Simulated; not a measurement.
# The (001) face of WSi2 (12-atom slab): surface electronic structure

Aim: the bands that angle-resolved photoemission would see on the (001) face of WSi2 (12-atom slab), and the vacuum level. Spin–orbit coupling is left out of the bands unless a step names it.

Program: an electronic-structure code. Level of theory: DFT, PBE, plane-wave PAW, scalar-relativistic; PAW set soft_1. Results are calculated unless marked as measured.

## Step 1: The starting structure

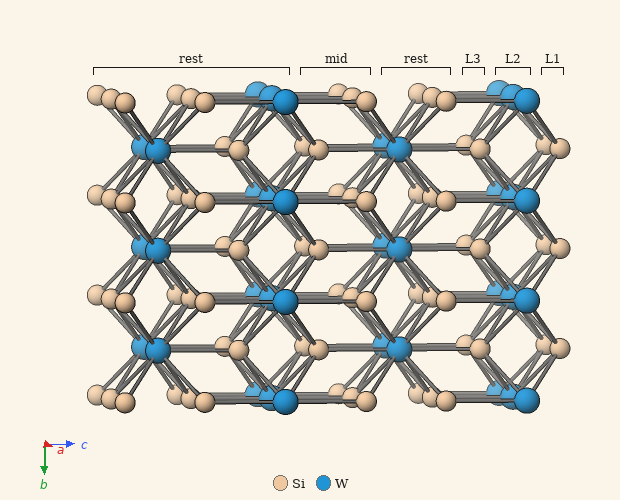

The cell as given, from the side, with the c axis across the page (silicon light orange, tungsten blue). 2×3×1 cells are drawn. Some periodic images of atoms are drawn too.

The cell holds 12 atoms: 8 Si and 4 W. Cell: a = 3.214 Å, b = 3.214 Å, c = 30.333 Å, α = 90.0°, β = 90.0°, γ = 90.0°. It derives from Si2W. How the cell was made: stoichiometric; both faces alike. Regions: L1, 1 atom (1 Si); L2, 1 atom (1 W); L3, 1 atom (1 Si); mid, 2 atoms (2 Si); rest, 7 atoms (4 Si and 3 W). Vacuum lies along c.

## Step 2: Relaxing the atoms

The cut or typed positions aren't at rest, and spectra shift with geometry, so the relaxation comes first. 4 atoms are held to stand for the bulk.

input.yaml reads:

```yaml
crystal:
  lattice:
    - [3.2138, 0.0, 0.0]
    - [0.0, 3.2138, 0.0]
    - [0.0, 0.0, 30.33341494]
  atoms:
    - { symbol: Si, position: [0.5, 0.5, 0.736264446] }
    - { symbol: W, position: [1.0, 1.0, 0.693595908] }
    - { symbol: Si, position: [0.5, 0.5, 0.65092737] }
    - { symbol: Si, position: [1.0, 1.0, 0.607200507] }
    - { symbol: W, position: [0.5, 0.5, 0.564531969] }
    - { symbol: Si, position: [1.0, 1.0, 0.521863431] }
    - { symbol: Si, position: [0.5, 0.5, 0.478136569] }
    - { symbol: W, position: [1.0, 1.0, 0.435468031] }
    - { symbol: Si, position: [0.5, 0.5, 0.392799493] }
    - { symbol: Si, position: [1.0, 1.0, 0.34907263] }
    - { symbol: W, position: [0.5, 0.5, 0.306404092] }
    - { symbol: Si, position: [1.0, 1.0, 0.263735554] }
kpoints:
  mp_grid: { grid: [10, 10, 1] }
scf:
  occupations: { method: fermi_dirac, width: 0.05 }
  n_extra_bands: 11
hamiltonian:
  xc: pbe
  pseudopotentials: { kind: paw, paw: { folder: soft_1 } }
output:
  forces: true
  write_potential: true
  volumetric_format: []
relax:
  f_tol: 0.03
  max_steps: 45
  constraints: [{ sites: [4, 5, 6, 7] }]
```

Run with:

```
> dft run input.yaml --threads 4 --pin off --max-ram 14336MiB --backend cpu --events-out ev --progress --plain --runs-dir out
```

Numbers of over 12 decimals in the logs are rounded to 6 here.

What it wrote:

```text
scf.n_extra_bands = 11 over 44 filled bands (N_el = 88.0): the run solves 55 bands
Engine: dft, x86_64-unknown-linux-gnu
Pseudopotentials: kind: paw
Pseudopotential: Si, paw, valence charge 4, recommended cutoff 420 eV (normal), soft_1/Si.paw
Pseudopotential: W, paw, valence charge 14, recommended cutoff 420 eV (normal), soft_1/W.paw
Functional definition: PBE
  parameter kappa = 0.804
  parameter beta = 0.066725
  exchange = pbe_x(kappa = kappa, mu = beta*pi^2/3)
  correlation = pbe_c(beta = beta)
Crystal: 12 atoms, lattice volume = 313.299 Å³
Basis set: ecut = 420 eV, 6133 PW (Γ), exchange–correlation on 48×48×432 points (8 copies of the dense FFT grid, shifted against one another)
Bands: 55, of which v1, the nominal top of the filled ones, is band 44 counted from 1 (43 counted from 0)
Symmetry: 16 space group operations
Space group: P4/nmm (ITA 129), of the structure as read, at distance tolerance 6.8e-5 Å
k-points: 21 of 100
Non-local potential: Si, projectors of the file, l = 0: 2, l = 1: 2, l = 2: 1
Non-local potential: W, projectors of the file, l = 0: 3, l = 1: 2, l = 2: 2, l = 3: 1
PAW form: soft (Blöchl's): semilocal exchange-correlation on the pseudo side does not see the compensation charge
PAW one-centre angular grid: Si, 110 points (default); XC on 64 Gauss nodes
PAW one-centre angular grid: W, 590 points (default); XC on 64 Gauss nodes
Initial density: superposition of atomic densities (neutral atoms: chi_scale 0, normalization atom)
Initial wavefunctions: pseudopotential atomic-orbital guess
Functional: x = pbe(κ = 0.804, μ = 0.219515), c = pbe(β = 0.066725)
SCF iter   1: F=—  HF=-46633.087545 eV  |F-HF|=—  |Δ(HF+E_count)|=         —  Δρ=3.30e-2  dr2=1.97e1  ethr=3.10e-3  ⟨swp⟩=11.6  Hψ=6759  notcnv=0  defer=8
preconditioner: auto → LDOS  [metal: Δε(μ)=0.014 eV  Ē_g=7.152 eV  σ=0.050 eV  W_gap=0.07  n_scr=56 (ndim 8)  ℏωp=15.7 eV  f_vac=0.408  D(μ)=3.70/eV (n_scr^D=14)  β→1.0]
SCF iter   2: F=—  HF=-46632.522290 eV  |F-HF|=—  |Δ(HF+E_count)|=   5.65e-1  Δρ=2.55e-2  dr2=1.40e1  ethr=3.10e-3  ⟨swp⟩=5.6  Hψ=3219  notcnv=0  defer=58
SCF iter   3: F=—  HF=-46630.976113 eV  |F-HF|=—  |Δ(HF+E_count)|=    1.55e0  Δρ=4.62e-3  dr2=2.50e-1  ethr=3.10e-3  ⟨swp⟩=4.6  Hψ=2461  notcnv=0  defer=55
SCF iter   4: F=—  HF=-46630.960304 eV  |F-HF|=—  |Δ(HF+E_count)|=   1.58e-2  Δρ=1.69e-3  dr2=3.59e-2  ethr=2.84e-4  ⟨swp⟩=3.5  Hψ=2215  notcnv=0  defer=54
SCF iter   5: F=—  HF=-46630.956503 eV  |F-HF|=—  |Δ(HF+E_count)|=   3.80e-3  Δρ=7.67e-4  dr2=1.14e-2  ethr=4.07e-5  ⟨swp⟩=2.3  Hψ=1950  notcnv=0  defer=54
SCF iter   6: F=—  HF=-46630.956194 eV  |F-HF|=—  |Δ(HF+E_count)|=   3.09e-4  Δρ=3.58e-4  dr2=7.93e-4  ethr=1.30e-5  ⟨swp⟩=2.3  Hψ=1691  notcnv=0  defer=54
SCF iter   7: F=—  HF=-46630.956245 eV  |F-HF|=—  |Δ(HF+E_count)|=   5.14e-5  Δρ=1.24e-4  dr2=1.00e-4  ethr=9.01e-7  ⟨swp⟩=2.7  Hψ=1854  notcnv=0  defer=54
SCF iter   8: F=-46630.956298 eV  HF=-46630.956298 eV  |F-HF|=2.67e-7  |Δ(HF+E_count)|=   5.32e-5  Δρ=2.95e-5  dr2=7.05e-6  ethr=2.56e-8  ⟨swp⟩=14.8  Hψ=12360  notcnv=0
SCF 1 converged in 8 iterations: F = -46630.956298 eV  dr2 = 7.05e-6
  greatest PAW one-centre occupation: 0.999 electrons in one spin orbital (limit 2), on the W atom at site 7 (counted from 0), in its partial waves of l = 0
relax step   1: F+E_penalty+E_count = -46630.95629807 eV  Δ(F+E_penalty+E_count) = +0.000e0 eV  max|allowed force component| = 5.166e-1 eV/Å  Δτ_max = 0.0000 Å  (8 SCF iters, dr2 threshold 2.25e-5 eV, accepted)
Initial density: handed on by an earlier stage of this run
Initial wavefunctions: those handed on with the density
iter 1 solved again at ethr=3.42e-5 eV; its pass at ethr=3.10e-3 eV (dr2=3.01e-2 eV) is discarded
SCF iter   1: F=—  HF=-46630.986403 eV  |F-HF|=—  |Δ(HF+E_count)|=         —  Δρ=1.75e-3  dr2=3.17e-2  ethr=3.42e-5  ⟨swp⟩=2.3  Hψ=3653  notcnv=0  defer=54
preconditioner: auto → LDOS  [metal: Δε(μ)=0.053 eV  Ē_g=6.952 eV  σ=0.050 eV  W_gap=0.26  n_scr=56 (ndim 8)  ℏωp=15.7 eV  f_vac=0.416  D(μ)=3.81/eV (n_scr^D=14)  β→1.0]
SCF iter   2: F=—  HF=-46630.988141 eV  |F-HF|=—  |Δ(HF+E_count)|=   1.74e-3  Δρ=1.48e-3  dr2=4.49e-2  ethr=3.42e-5  ⟨swp⟩=2.6  Hψ=2119  notcnv=0  defer=54
SCF iter   3: F=—  HF=-46630.981489 eV  |F-HF|=—  |Δ(HF+E_count)|=   6.65e-3  Δρ=2.12e-4  dr2=3.98e-4  ethr=3.42e-5  ⟨swp⟩=2.2  Hψ=1787  notcnv=0  defer=54
SCF iter   4: F=—  HF=-46630.981773 eV  |F-HF|=—  |Δ(HF+E_count)|=   2.84e-4  Δρ=9.58e-5  dr2=1.59e-4  ethr=4.52e-7  ⟨swp⟩=3.0  Hψ=2251  notcnv=0  defer=54
SCF iter   5: F=-46630.981768 eV  HF=-46630.981767 eV  |F-HF|=9.35e-7  |Δ(HF+E_count)|=   5.92e-6  Δρ=3.43e-5  dr2=5.51e-6  ethr=1.90e-8  ⟨swp⟩=12.7  Hψ=11662  notcnv=0
SCF 2 converged in 5 iterations: F = -46630.981768 eV  dr2 = 5.51e-6
relax step   2: F+E_penalty+E_count = -46630.98176836 eV  Δ(F+E_penalty+E_count) = -2.547e-2 eV  max|allowed force component| = 9.280e-2 eV/Å  Δτ_max = 0.0381 Å  (5 SCF iters, dr2 threshold 1.67e-5 eV, accepted)
SCF iter   1: F=—  HF=-46630.982269 eV  |F-HF|=—  |Δ(HF+E_count)|=         —  Δρ=2.16e-4  dr2=3.62e-4  ethr=9.22e-6  ⟨swp⟩=2.4  Hψ=2232  notcnv=0  defer=54
preconditioner: auto → LDOS  [metal: Δε(μ)=0.062 eV  Ē_g=6.950 eV  σ=0.050 eV  W_gap=0.30  n_scr=56 (ndim 8)  ℏωp=15.7 eV  f_vac=0.416  D(μ)=3.93/eV (n_scr^D=14)  β→1.0]
SCF iter   2: F=—  HF=-46630.982291 eV  |F-HF|=—  |Δ(HF+E_count)|=   2.19e-5  Δρ=1.93e-4  dr2=8.18e-4  ethr=4.11e-7  ⟨swp⟩=3.1  Hψ=2546  notcnv=0  defer=54
SCF iter   3: F=—  HF=-46630.982196 eV  |F-HF|=—  |Δ(HF+E_count)|=   9.50e-5  Δρ=5.49e-5  dr2=7.17e-5  ethr=4.11e-7  ⟨swp⟩=2.0  Hψ=1797  notcnv=0  defer=54
SCF iter   4: F=—  HF=-46630.982530 eV  |F-HF|=—  |Δ(HF+E_count)|=   3.34e-4  Δρ=1.00e-5  dr2=1.67e-6  ethr=8.15e-8  ⟨swp⟩=2.1  Hψ=1631  notcnv=0  defer=54
SCF iter   5: F=—  HF=-46630.982530 eV  |F-HF|=—  |Δ(HF+E_count)|=   3.17e-7  Δρ=2.77e-6  dr2=1.02e-7  ethr=1.14e-10  ⟨swp⟩=10.5  Hψ=10635  notcnv=0
SCF iter   6: F=-46630.982530 eV  HF=-46630.982530 eV  |F-HF|=4.58e-10  |Δ(HF+E_count)|=   2.08e-8  Δρ=1.05e-6  dr2=1.42e-8  ethr=1.14e-10  ⟨swp⟩=10.7  Hψ=8227  notcnv=0
SCF 3 converged in 6 iterations: F = -46630.982530 eV  dr2 = 1.42e-8
relax step   3: F+E_penalty+E_count = -46630.98252957 eV  Δ(F+E_penalty+E_count) = -7.612e-4 eV  max|allowed force component| = 1.610e-2 eV/Å  Δτ_max = 0.0061 Å  (6 SCF iters, accepted)
NSCF: frozen V_eff on 21 k-points
the band table was solved once a step of the walk had ended and its energy, with any forces and stress, was formed, with the checks that follow a solve (7043 applications of the Hamiltonian). They found nothing against the state; the energy, forces and stress were not computed again (output.eigenvalues in the input reference)
SCF converged after 6 iterations
Free energy (F): -46630.982530 eV
Harris-Foulkes:  -46630.982530 eV  (|F-HF|=4.58e-10)
Internal energy: -46630.948650 eV  (E = F + TS)
E sigma→0 (E₀):  -46630.965590 eV
Entropy (-TS):   -0.033879 eV (-2.823 meV/atom)
Fermi energy:    6.393733 eV
--- Per-component energies (eV) ---
  E_band       = -1206.805129
  E_kinetic    = 2040.846873
  E_local      = -85676.913175  (includes V_loc(G=0)·N_el)
  E_nonlocal   = 74.877395
  E_hartree    = 42168.928666
  E_xc         = -1534.161509
  E_vxc        = -1323.518347  (∫ρ·V_xc dr)
  E_paw        = -38402.240712  (= ΣΔE_a)
  E_vpaw       = -659.926644  (= ΣTr[D̂ρ^β])
  E_aug_tail   = 0.000848  (compensation charges beyond the density's cutoff)
  E_ewald      = 34697.712965
  E_smearing   = -0.033879  (= −TS)
  E_closure    = -0.000000  (closes the sum)
  Σ components = -46630.982530   (vs F -46630.982530, Δ=0.00e0)
--- Forces (eV/Å), atoms counted from 1 ---
  atom   1  Si     0.00000000     0.00000000    -0.00908851
  atom   2  W     -0.00000000     0.00000000     0.00826386
  atom   3  Si     0.00000000     0.00000000    -0.01610102
  atom   4  Si     0.00000000     0.00000000     0.01057498
  atom   5  W     -0.00000000     0.00000000     0.23310000
  atom   6  Si     0.00000000     0.00000000     0.04597640
  atom   7  Si    -0.00000000     0.00000000    -0.04597640
  atom   8  W     -0.00000000     0.00000000    -0.23310000
  atom   9  Si    -0.00000000     0.00000000    -0.01057498
  atom  10  Si    -0.00000000     0.00000000     0.01610102
  atom  11  W     -0.00000000     0.00000000    -0.00826386
  atom  12  Si    -0.00000000     0.00000000     0.00908851
  max |Σ_I F_I| component: 5.20e-18 eV/Å
--- Band table (eV; the first three rows and the last of 21) ---
  k-point 0: bands = [... 40 lower, 6.7156, 6.7156, 7.0907, 7.1993, 7.2266, 7.2273, 7.2882, 7.3508, ... 7 higher]
  k-point 1: bands = [... 40 lower, 6.1890, 6.4490, 6.5435, 6.5524, 6.6774, 7.0834, 7.2557, 7.7503, ... 7 higher]
  k-point 2: bands = [... 40 lower, 5.4332, 5.6890, 5.9733, 6.1901, 6.7397, 6.9200, 7.2228, 7.8574, ... 7 higher]
  k-point 20: bands = [... 40 lower, 4.5851, 4.5851, 4.6927, 4.6927, 6.6386, 6.6386, 8.5343, 8.5343, ... 7 higher]
--- Relaxed structure (3 steps of the walk, 3 accepted, 0 SCFs on fresh bases) ---
  F+E_penalty+E_count = -46630.98252957 eV   max|allowed force component| = 1.610e-2 eV/Å
  atoms:
    - { symbol: Si, position: [0.5, 0.5, 0.735888] }
    - { symbol: W, position: [1.0, 1.0, 0.693475] }
    - { symbol: Si, position: [0.5, 0.5, 0.651491] }
    - { symbol: Si, position: [1.0, 1.0, 0.608401] }
    - { symbol: W, position: [0.5, 0.5, 0.564532] }
    - { symbol: Si, position: [1.0, 1.0, 0.521863] }
    - { symbol: Si, position: [0.5, 0.5, 0.478137] }
    - { symbol: W, position: [1.0, 1.0, 0.435468] }
    - { symbol: Si, position: [0.5, 0.5, 0.391599] }
    - { symbol: Si, position: [1.0, 1.0, 0.348509] }
    - { symbol: W, position: [0.5, 0.5, 0.306525] }
    - { symbol: Si, position: [1.0, 1.0, 0.264112] }
```

The job ended after 54 s (4 threads of AMD EPYC (Zen 3), shared host; peak memory 0.92 GiB).

Step by step:

```csv
step,energy less that of the first step (eV),largest force component (eV/Å)
1,0.0000,0.5166
2,-0.0255,0.0928
3,-0.0262,0.0161
```

The run keeps the 16 symmetry operations that it works with, so distortions that break them were not tested.

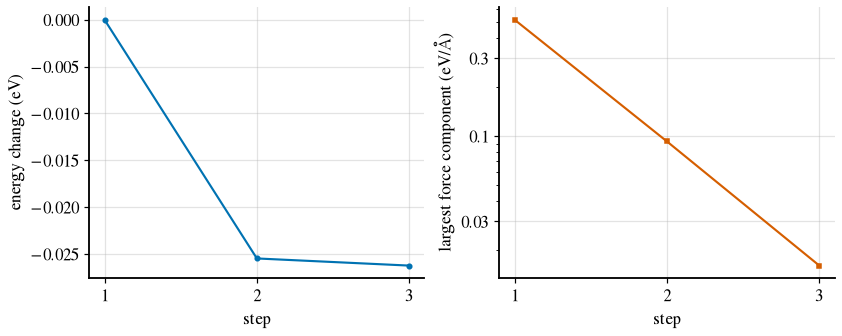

Energy and largest force along the relaxation.

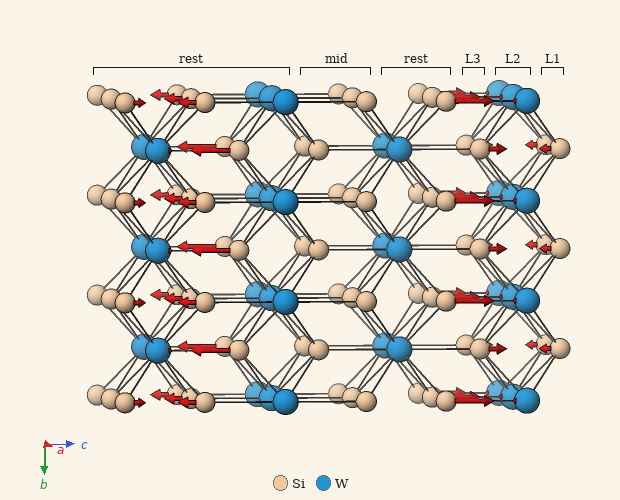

Displacements in the relaxation, exaggerated; the longest in the cell stands for 0.04 Å. 2×3×1 cells are drawn. Some periodic images of atoms are drawn too.

The atoms that moved most (Å):

```csv
atom,dx,dy,dz,length
Si4,0.000,0.000,0.036,0.036
Si9,0.000,0.000,-0.036,0.036
Si3,0.000,0.000,0.017,0.017
Si10,0.000,0.000,-0.017,0.017
Si12,0.000,0.000,0.011,0.011
Si1,0.000,0.000,-0.011,0.011
```

Numbers from this step:

* free energy: -46630.9825 eV
* energy at zero smearing: -46630.9656 eV
* smearing term TS: 0.03388 eV
* Fermi energy: 6.394 eV
* symmetry operations: 16
* work function, upper face: 4.493 eV
* work function, lower face: 4.493 eV

The relaxation ends 2.2 meV an atom lower, with a largest force component of 0.016 eV/Å on the free atoms.

## Step 3: Layer-resolved bands, DOS and potential

This is the main run. States are solved along the surface zone's path and weighed by where they lie along the normal, since photoemission sees the top layers.

input.yaml reads:

```yaml
crystal:
  lattice:
    - [3.2138, 0.0, 0.0]
    - [0.0, 3.2138, 0.0]
    - [0.0, 0.0, 30.33341494]
  atoms:
    - { symbol: Si, position: [0.5, 0.5, 0.7358884801] }
    - { symbol: W, position: [1.0, 1.0, 0.6934747609] }
    - { symbol: Si, position: [0.5, 0.5, 0.6514911655] }
    - { symbol: Si, position: [1.0, 1.0, 0.6084011331] }
    - { symbol: W, position: [0.5, 0.5, 0.564531969] }
    - { symbol: Si, position: [1.0, 1.0, 0.521863431] }
    - { symbol: Si, position: [0.5, 0.5, 0.478136569] }
    - { symbol: W, position: [1.0, 1.0, 0.435468031] }
    - { symbol: Si, position: [0.5, 0.5, 0.3915988669] }
    - { symbol: Si, position: [1.0, 1.0, 0.3485088345] }
    - { symbol: W, position: [0.5, 0.5, 0.3065252391] }
    - { symbol: Si, position: [1.0, 1.0, 0.2641115199] }
kpoints:
  mp_grid: { grid: [12, 12, 1] }
scf:
  occupations: { method: fermi_dirac, width: 0.05 }
  n_extra_bands: 11
hamiltonian:
  xc: pbe
  pseudopotentials: { kind: paw, paw: { folder: soft_1 } }
output:
  forces: true
  write_potential: true
  volumetric_format: []
  dos:
    projected: true
    de: 0.05
    e_range: [-30, 12]
    method: { smearing: { sigma: 0.15, scheme: gaussian } }
  eigenstates:
    kpoints:
      - [0.5, 0.5, 0.0]
      - [0.46428571, 0.46428571, 0.0]
      - [0.42857143, 0.42857143, 0.0]
      - [0.39285714, 0.39285714, 0.0]
      - [0.35714286, 0.35714286, 0.0]
      - [0.32142857, 0.32142857, 0.0]
      # [... 26 more points ...]
      - [0.5, 0.4, 0.0]
      - [0.5, 0.45, 0.0]
    e_range: [-8.0, 4.0]
    unfold:
      supercell_matrix: [[1, 0, 0], [0, 1, 0], [0, 0, 1]]
      layers:
        axis: 3
        edges: [0.132244, 0.370054, 0.394057, 0.605943, 0.629945, 0.867755]
```

What it wrote:

```text
[...]
Crystal: 12 atoms, lattice volume = 313.299 Å³
Basis set: ecut = 420 eV, 6133 PW (Γ), exchange–correlation on 48×48×432 points (8 copies of the dense FFT grid, shifted against one another)
Bands: 55, of which v1, the nominal top of the filled ones, is band 44 counted from 1 (43 counted from 0)
Symmetry: 16 space group operations
[...]
k-points: 28 of 144
[...]
SCF iter   1: F=—  HF=-46633.143920 eV  |F-HF|=—  |Δ(HF+E_count)|=         —  Δρ=3.30e-2  dr2=2.03e1  ethr=3.10e-3  ⟨swp⟩=11.7  Hψ=9110  notcnv=0  defer=9
[...]
SCF iter  10: F=-46630.984666 eV  HF=-46630.984666 eV  |F-HF|=2.09e-7  |Δ(HF+E_count)|=   7.06e-7  Δρ=4.54e-6  dr2=9.19e-8  ethr=1.14e-10  ⟨swp⟩=25.5  Hψ=17126  notcnv=0
SCF 1 converged in 10 iterations: F = -46630.984666 eV  dr2 = 9.19e-8
[...]
NSCF: frozen V_eff on 34 k-points
WARN: The output density's exchange-correlation potential varies sharply where the density is thin. Do not read a vacuum level from v_tot or v_xc, or from such a field of the output density. On a cell that repeats whose density bears no net charge and no dipole along the vacuum's axis use v_es (v_loc + v_h of the components); under efield.dipole_correction with no amplitude use v_es + v_field, which holds any externa [...]
SCF converged after 10 iterations
Free energy (F): -46630.984666 eV
[...]
Internal energy: -46630.948848 eV  (E = F + TS)
E sigma→0 (E₀):  -46630.966757 eV
Entropy (-TS):   -0.035818 eV (-2.985 meV/atom)
Fermi energy:    6.370189 eV
[...]
--- Forces (eV/Å), atoms counted from 1 ---
  atom   1  Si    -0.00000000     0.00000000    -0.00978352
  atom   2  W     -0.00000000     0.00000000     0.01991343
  atom   3  Si    -0.00000000     0.00000000    -0.00940251
  atom   4  Si     0.00000000     0.00000000    -0.04956328
  atom   5  W      0.00000000     0.00000000     0.25141185
  atom   6  Si     0.00000000     0.00000000     0.07666900
  atom   7  Si    -0.00000000     0.00000000    -0.07666900
  atom   8  W      0.00000000     0.00000000    -0.25141185
  atom   9  Si    -0.00000000     0.00000000     0.04956328
  atom  10  Si     0.00000000     0.00000000     0.00940251
  atom  11  W      0.00000000     0.00000000    -0.01991343
  atom  12  Si    -0.00000000     0.00000000     0.00978352
  max |Σ_I F_I| component: 5.20e-18 eV/Å
--- Band table (eV; the first three rows and the last of 28) ---
  k-point 0: bands = [... 40 lower, 6.7150, 6.7150, 7.0861, 7.2045, 7.2218, 7.2230, 7.2960, 7.3674, ... 7 higher]
  k-point 1: bands = [... 40 lower, 6.3025, 6.5974, 6.6826, 6.7015, 6.7304, 7.0962, 7.2545, 7.7257, ... 7 higher]
  k-point 2: bands = [... 40 lower, 5.6897, 5.9392, 6.0755, 6.1647, 6.7055, 6.9684, 7.2088, 7.8570, ... 7 higher]
  k-point 27: bands = [... 40 lower, 4.5833, 4.5833, 4.7023, 4.7023, 6.6363, 6.6363, 8.5349, 8.5349, ... 7 higher]
```

Run time: 57 s. Hardware: 4 threads; peak memory 1 GiB.

Numbers from this step:

- free energy: -46630.9847 eV
- energy at zero smearing: -46630.9668 eV
- smearing term TS: 0.03582 eV
- Fermi energy: 6.370 eV
- zero of energy: Fermi level
- share of occupied states in no projected shell: 0.0171 of the occupied states in the window
- DOS at the Fermi level: 4.504 states/eV/cell
- work function, upper face: 4.515 eV
- work function, lower face: 4.515 eV

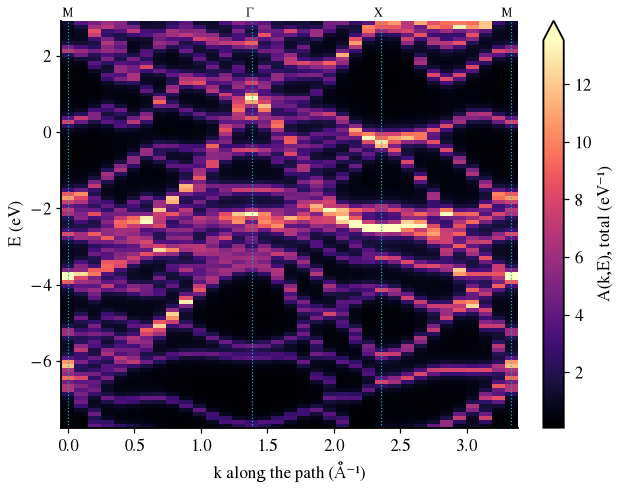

A(k,E), total over k along the path and E. Zero: Fermi level.

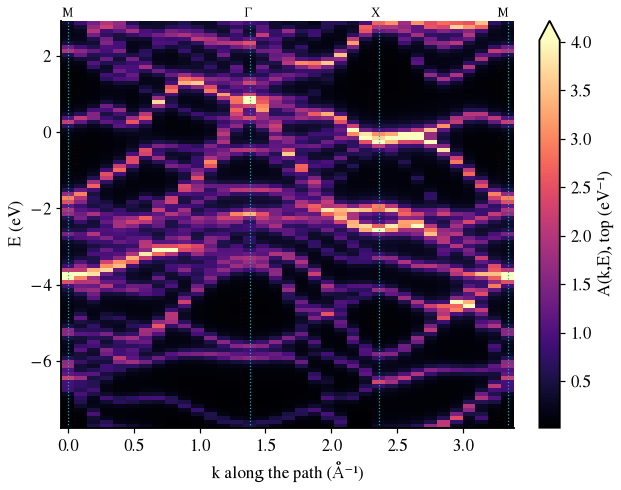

A(k,E), top over k along the path and E. Zero: Fermi level.

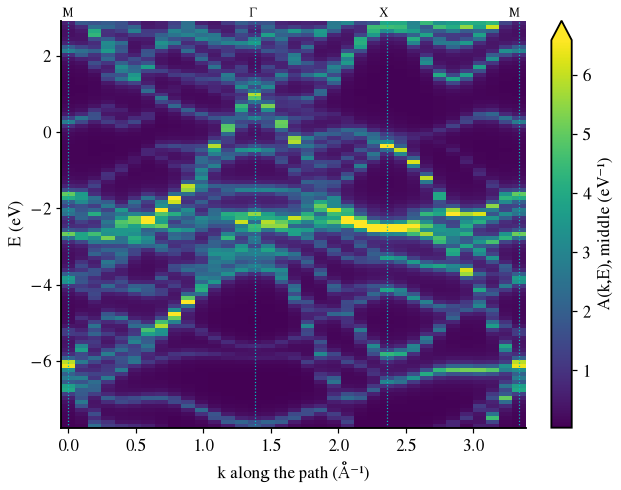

A(k,E), middle over k along the path and E. Zero: Fermi level.

(Part 1 of 3 ends here.)

[Logs are printed without paths, hosts, clocks, repeated set-up lines and the standing remarks that a program may print on its own settings, such as how far it seeks lower states.]

[Hosts, paths, dates, database ids (printed as entryN), source tags and the programs' standing remarks are cut or masked in the printed files.]

[Maps of the electrostatic potential energy from the program leave out the sawtooth potential of an applied field or a dipole correction, so their vacuum need not be flat; work functions include it.]
